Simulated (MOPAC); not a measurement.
**AM1 run of C8H18 (SMILES CCCC(C)CCC)**

What is the adiabatic ionisation energy of C8H18 at AM1? 

The results are computed with MOPAC 23.2.5.

16 further runs of the same task are left out: 1 that didn't finish, 15 set aside as unsound or not needed.

**Measured values to compare with.**

CRC Handbook of Chemistry and Physics quotes, for the gas at 298.15 K: heat of formation -50.6 kcal/mol.

The results are compared with them further down.

## 1. The molecule

C8H18 has 26 atoms, charge 0, and is taken as a singlet. As SMILES, `CCCC(C)CCC`. All atoms were displaced at random from a relaxed shape. The run starts from this shape.

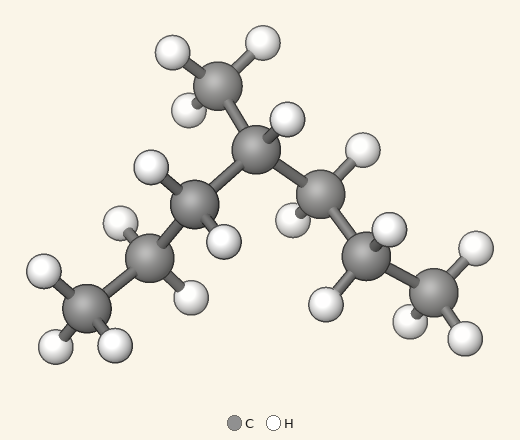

The structure, seen from a chosen angle (carbon grey, hydrogen white).

## 2. A geometry optimisation at AM1

Input file job.mop:

```
AM1 SINGLET BONDS GNORM=0.05 EF CYCLES=300 DISP MULLIK AUX(PRECISION=6) T=10M THREADS=1
C8H18 charge 0

C     -0.815873    -1.052077    -2.908663
C     -0.776746    -0.192799    -1.643443
C     -0.774295    -1.062629    -0.379463
C     -0.794204    -0.268262     0.930137
C     -2.109954     0.488554     1.138444
C      0.384764     0.716191     1.085285
C      1.756146     0.071565     0.972582
C      2.874791     1.058912     1.261467
H     -1.699436    -1.671394    -2.929189
H     -0.807748    -0.423900    -3.800521
H      0.048296    -1.724030    -2.936327
H     -1.629464     0.490920    -1.653540
H      0.110831     0.449465    -1.671843
H     -1.657133    -1.716109    -0.403634
H      0.102566    -1.691814    -0.402566
H     -0.689031    -1.020882     1.739102
H     -2.144219     0.916514     2.148096
H     -2.961701    -0.239359     1.058715
H     -2.262900     1.262048     0.424469
H      0.299977     1.193762     2.068593
H      0.264511     1.526404     0.363485
H      1.819865    -0.781586     1.650748
H      1.901136    -0.323822    -0.043883
H      2.798974     1.459420     2.252999
H      2.833257     1.902826     0.549723
H      3.856906     0.612673     1.143180
```

On the command line:

```sh
$ mopac job.mop
```

job.out (excerpt; [...] marks lines left out):

```text
MOPAC v23.2.5
AM1 CALCULATION RESULTS
[...]
 *  GNORM      - EXIT WHEN GRADIENT NORM DROPS BELOW 0.050
[...]
           Empirical Formula: C8 H18  =    26 atoms
      MOLECULAR POINT GROUP   :   C1
[...]
 CYCLE:     1 TIME:   0.008 TIME LEFT: 10.00M  GRAD.:   148.074 HEAT: -45.70567
[...]
 CYCLE:    86 TIME:   0.008 TIME LEFT:  9.99M  GRAD.:     0.047 HEAT: -54.07093
[...]
     SCF FIELD WAS ACHIEVED
[...]
                              SUM =        -54.07093 KCAL/MOL = FINAL HEAT OF FORMATION
          TOTAL ENERGY            =      -1273.95913 EV
          ELECTRONIC ENERGY       =      -6886.74178 EV
          CORE-CORE REPULSION     =       5612.78266 EV
          COSMO AREA              =        185.08 SQUARE ANGSTROMS
          COSMO VOLUME            =        187.99 CUBIC ANGSTROMS
          GRADIENT NORM           =          0.04736          =       0.00929 PER ATOM
          IONIZATION POTENTIAL    =         10.926614 EV
          HOMO LUMO ENERGIES (EV) =        -10.927  3.675
          NO. OF FILLED LEVELS    =         25
          MOLECULAR WEIGHT        =        114.2302         POINT GROUP:  C1
[...]
                             CARTESIAN COORDINATES
   1    C       -0.889227427    -1.031213710    -2.884003434
   2    C       -0.770780990    -0.188283010    -1.639552722
   3    C       -0.738076015    -1.048414418    -0.394542033
   4    C       -0.751491514    -0.267954889     0.910940701
   5    C       -2.077289789     0.436351483     1.118630314
   6    C        0.388381569     0.732079686     1.027534221
   7    C        1.750200729     0.071434997     1.007424949
   8    C        2.847723469     1.063356043     1.296392507
   9    H       -1.833576790    -1.627379039    -2.869372803
  10    H       -0.896565546    -0.382214858    -3.792702882
  11    H       -0.029809571    -1.740097740    -2.963534651
  12    H       -1.635835409     0.523974406    -1.585171303
  13    H        0.165421783     0.428347118    -1.695190894
[...]
              NET ATOMIC CHARGES AND DIPOLE CONTRIBUTIONS
  ATOM NO.   TYPE          CHARGE      No. of ELECS.   s-Pop       p-Pop
    1          C          -0.210538        4.2105     1.22432     2.98622
    2          C          -0.159153        4.1592     1.21536     2.94379
    3          C          -0.151971        4.1520     1.21961     2.93236
    4          C          -0.103058        4.1031     1.20890     2.89416
    5          C          -0.208185        4.2082     1.22678     2.98140
    6          C          -0.153943        4.1539     1.21981     2.93413
    7          C          -0.159140        4.1591     1.21566     2.94348
    8          C          -0.210441        4.2104     1.22418     2.98626
    9          H           0.071069        0.9289     0.92893
   10          H           0.071206        0.9288     0.92879
   11          H           0.070975        0.9290     0.92903
   12          H           0.079534        0.9205     0.92047
[...]
 DIPOLE           X         Y         Z       TOTAL
 POINT-CHG.     0.006     0.013    -0.012     0.019
 HYBRID        -0.008    -0.002     0.006     0.010
 SUM           -0.001     0.010    -0.007     0.012
[...]
 * JOB ENDED NORMALLY *
[...]
```

Wall time 0.64 s (1 thread of Arm Neoverse N1, shared host).

Step by step:

```tsv
step	energy from the first frame kept (eV)	largest force (eV/Å)
0	0.0000	2.2659
4	-0.3330	0.5123
8	-0.3491	0.2361
12	-0.3551	0.1466
16	-0.3579	0.1039
20	-0.3597	0.0967
24	-0.3606	0.0390
28	-0.3612	0.0235
32	-0.3614	0.0175
36	-0.3615	0.0085
40	-0.3616	0.0110
44	-0.3618	0.0084
48	-0.3618	0.0095
52	-0.3621	0.0137
56	-0.3624	0.0107
60	-0.3626	0.0102
64	-0.3626	0.0049
68	-0.3626	0.0027
72	-0.3627	0.0037
76	-0.3627	0.0027
80	-0.3627	0.0017
84	-0.3628	0.0011
85	-0.3628	0.0009
```

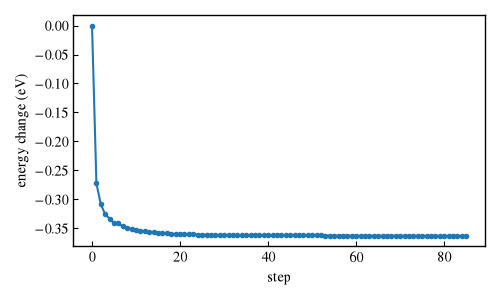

Energy along the run.

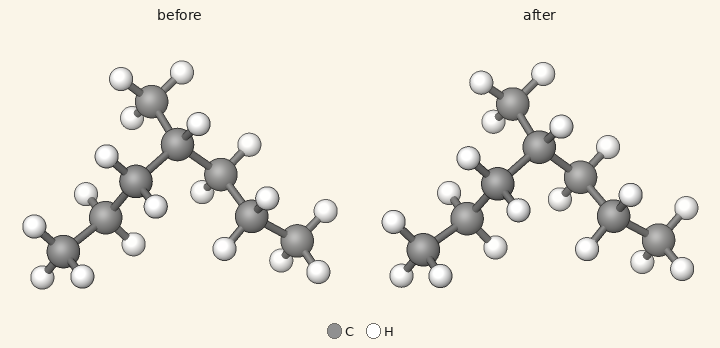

Before and after, at one scale.

After the run. Some bond lengths: C1–C2 1.508 Å, C2–C3 1.514 Å, C3–C4 1.521 Å, C4–C5 1.516 Å, C4–C6 1.521 Å, C6–C7 1.514 Å, C7–C8 1.507 Å, C1–H9 1.117 Å, C1–H10 1.117 Å, C1–H11 1.117 Å, C2–H12 1.122 Å, C2–H13 1.122 Å, C3–H14 1.123 Å, C3–H15 1.123 Å, C4–H16 1.130 Å, C5–H17 1.117 Å. Some angles: C1–C2–C3 111.3°, C2–C3–C4 114.5°, C3–C4–C5 111.3°, C3–C4–C6 113.4°, C5–C4–C6 109.9°, C4–C6–C7 112.7°, C6–C7–C8 111.4°, C1–C2–H12 109.5°, C1–C2–H13 109.4°, C3–C2–H12 109.7°.

## 3. The doublet cation: a structure relaxation at AM1

Input file calc.mop:

```
CYCLES=300 DOUBLET GNORM=0.05 DISP UHF CHARGE=1 AM1 AUX(PRECISION=9) THREADS=1
C8H18 optimise

C     -0.889227 +1    -1.031214 +1    -2.884003 +1
C     -0.770781 +1    -0.188283 +1    -1.639553 +1
C     -0.738076 +1    -1.048414 +1    -0.394542 +1
C     -0.751492 +1    -0.267955 +1     0.910941 +1
C     -2.077290 +1     0.436351 +1     1.118630 +1
C      0.388382 +1     0.732080 +1     1.027534 +1
C      1.750201 +1     0.071435 +1     1.007425 +1
C      2.847723 +1     1.063356 +1     1.296393 +1
H     -1.833577 +1    -1.627379 +1    -2.869373 +1
H     -0.896566 +1    -0.382215 +1    -3.792703 +1
H     -0.029810 +1    -1.740098 +1    -2.963535 +1
H     -1.635835 +1     0.523974 +1    -1.585171 +1
H      0.165422 +1     0.428347 +1    -1.695191 +1
H     -1.624822 +1    -1.737922 +1    -0.403270 +1
H      0.180778 +1    -1.693255 +1    -0.421019 +1
H     -0.629935 +1    -1.023780 +1     1.741625 +1
H     -2.125731 +1     0.873496 +1     2.145236 +1
H     -2.923068 +1    -0.282502 +1     0.999053 +1
H     -2.208256 +1     1.263296 +1     0.379927 +1
H      0.268648 +1     1.298298 +1     1.990225 +1
H      0.320790 +1     1.481489 +1     0.195774 +1
H      1.779086 +1    -0.754286 +1     1.766600 +1
H      1.924235 +1    -0.396553 +1     0.002123 +1
H      2.713822 +1     1.517832 +1     2.307858 +1
H      2.844586 +1     1.885637 +1     0.540593 +1
H      3.843790 +1     0.559481 +1     1.265531 +1
```

On the command line:

```sh
$ mopac calc.mop
```

calc.out (excerpt; [...] marks lines left out):

```text
MOPAC v23.2.5
AM1 CALCULATION RESULTS
[...]
 *  GNORM      - EXIT WHEN GRADIENT NORM DROPS BELOW 0.050
[...]
           Empirical Formula: C8 H18  =    26 atoms
      MOLECULAR POINT GROUP   :   C1
[...]
 CYCLE:     1 TIME:   0.047 TIME LEFT:  2.00D  GRAD.:   140.151 HEAT:  189.5296
[...]
 CYCLE:   145 TIME:   0.008 TIME LEFT:  2.00D  GRAD.:     0.048 HEAT:  179.5462
[...]
     SCF FIELD WAS ACHIEVED
[...]
                              SUM =        179.54624 KCAL/MOL = FINAL HEAT OF FORMATION
          TOTAL ENERGY            =      -1263.82853 EV
          ELECTRONIC ENERGY       =      -6868.83557 EV
          CORE-CORE REPULSION     =       5605.00704 EV
          COSMO AREA              =        186.15 SQUARE ANGSTROMS
          COSMO VOLUME            =        189.62 CUBIC ANGSTROMS
          GRADIENT NORM           =          0.04782          =       0.00938 PER ATOM
          IONIZATION POTENTIAL    =         15.478953 EV
          ALPHA SOMO LUMO (EV)    =        -15.503 -3.596
          BETA  SOMO LUMO (EV)    =        -15.479 -9.054
          NO. OF ALPHA ELECTRONS  =         25
          NO. OF BETA  ELECTRONS  =         24
          MOLECULAR WEIGHT        =        114.2302         POINT GROUP:  C1
[...]
              NET ATOMIC CHARGES AND DIPOLE CONTRIBUTIONS
  ATOM NO.   TYPE          CHARGE      No. of ELECS.   s-Pop       p-Pop
    1          C          -0.227291        4.2273     1.22604     3.00125
    2          C          -0.132259        4.1323     1.22747     2.90479
    3          C          -0.199775        4.1998     1.23529     2.96448
    4          C          -0.024066        4.0241     1.24478     2.77929
    5          C          -0.266837        4.2668     1.23388     3.03296
    6          C          -0.167681        4.1677     1.24291     2.92478
    7          C          -0.180855        4.1809     1.22006     2.96079
    8          C          -0.223263        4.2233     1.22573     2.99754
    9          H           0.097709        0.9023     0.90229
   10          H           0.116806        0.8832     0.88319
   11          H           0.095528        0.9045     0.90447
   12          H           0.099818        0.9002     0.90018
[...]
 DIPOLE           X         Y         Z       TOTAL
 POINT-CHG.    -1.973    -0.090     2.631     3.290
 HYBRID        -0.200    -0.060     0.282     0.351
 SUM           -2.174    -0.150     2.912     3.637
[...]
 * JOB ENDED NORMALLY *
[...]
```

Run time: 1.9 s. Hardware: 1 thread of Arm Neoverse N1, shared host.

Steps, from the record of the run:

```tsv
step	energy from the first frame kept (eV)	largest force (eV/Å)
0	0.0000	4.4454
6	-0.3959	0.2468
12	-0.4112	0.2956
18	-0.4171	0.1166
24	-0.4203	0.0372
30	-0.4216	0.0183
36	-0.4227	0.0286
42	-0.4255	0.0383
48	-0.4277	0.0302
54	-0.4291	0.0730
60	-0.4307	0.0414
66	-0.4311	0.0215
72	-0.4317	0.0163
78	-0.4321	0.0226
84	-0.4324	0.0093
90	-0.4325	0.0054
96	-0.4327	0.0188
102	-0.4328	0.0067
108	-0.4329	0.0022
114	-0.4329	0.0035
120	-0.4329	0.0028
126	-0.4329	0.0043
132	-0.4329	0.0023
138	-0.4329	0.0157
144	-0.4329	0.0008
```

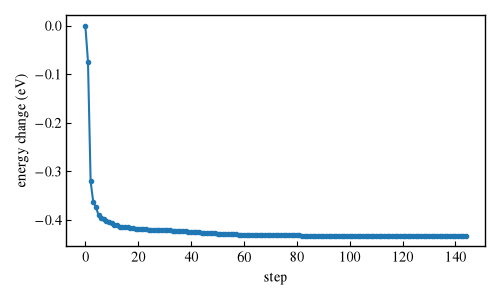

Energy along the run.

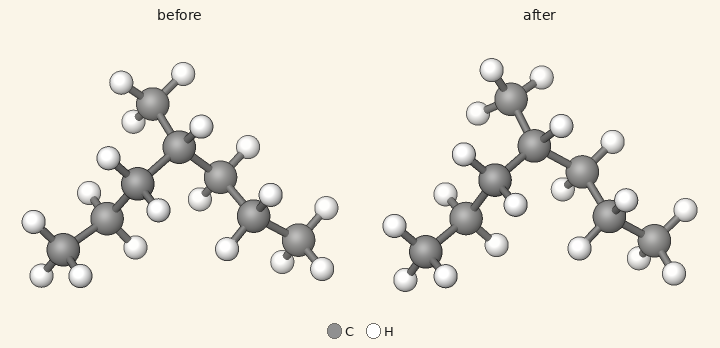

Before and after, at one scale.

After the run. Some bond lengths: C1–C2 1.504 Å, C2–C3 1.537 Å, C3–C4 1.494 Å, C4–C5 1.487 Å, C4–C6 1.504 Å, C6–C7 1.507 Å, C7–C8 1.510 Å, C1–H9 1.117 Å, C1–H10 1.120 Å, C1–H11 1.117 Å, C2–H12 1.122 Å, C2–H13 1.122 Å, C3–H14 1.125 Å, C3–H15 1.125 Å, C4–H16 1.231 Å, C5–H17 1.118 Å. Some angles: C1–C2–C3 110.0°, C2–C3–C4 110.6°, C3–C4–C5 115.6°, C3–C4–C6 119.1°, C5–C4–C6 116.0°, C4–C6–C7 117.2°, C6–C7–C8 110.7°, C1–C2–H12 110.3°, C1–C2–H13 110.4°, C3–C2–H12 109.0°.

## 4. Outcome

At AM1:

| quantity | value |
| --- | --- |
| run 1, AM1: total energy at the end | -46.81713 Eh |
| run 1, AM1: dipole moment | 0.01 D |
| run 1, AM1: HOMO energy | -10.93 eV |
| run 1, AM1: LUMO energy | 3.67 eV |
| run 1, AM1: HOMO–LUMO gap | 14.60 eV |
| run 1, AM1: heat of formation | -54.1 kcal/mol |
| doublet cation: total energy at the end | -46.44484 Eh |
| doublet cation: HOMO energy (over α and β) | -15.48 eV |
| doublet cation: LUMO energy (over α and β) | -9.05 eV |
| doublet cation: heat of formation | 179.5 kcal/mol |
| doublet cation: ⟨S²⟩ | 0.756 |
| adiabatic ionisation energy (to the doublet cation, no zero-point term) | 10.131 eV |

In words: The adiabatic ionisation energy (to the doublet cation, no zero-point term) is 10.13 eV (234 kcal/mol). The optimisation (run 1, AM1) took 85 steps and changed the energy by -0.363 eV. The measured heat of formation at 298 K is -50.6 kcal/mol (CRC Handbook of Chemistry and Physics); the method is off by -3.4 kcal/mol. The optimisation (doublet cation) took 144 steps and changed the energy by -0.433 eV.
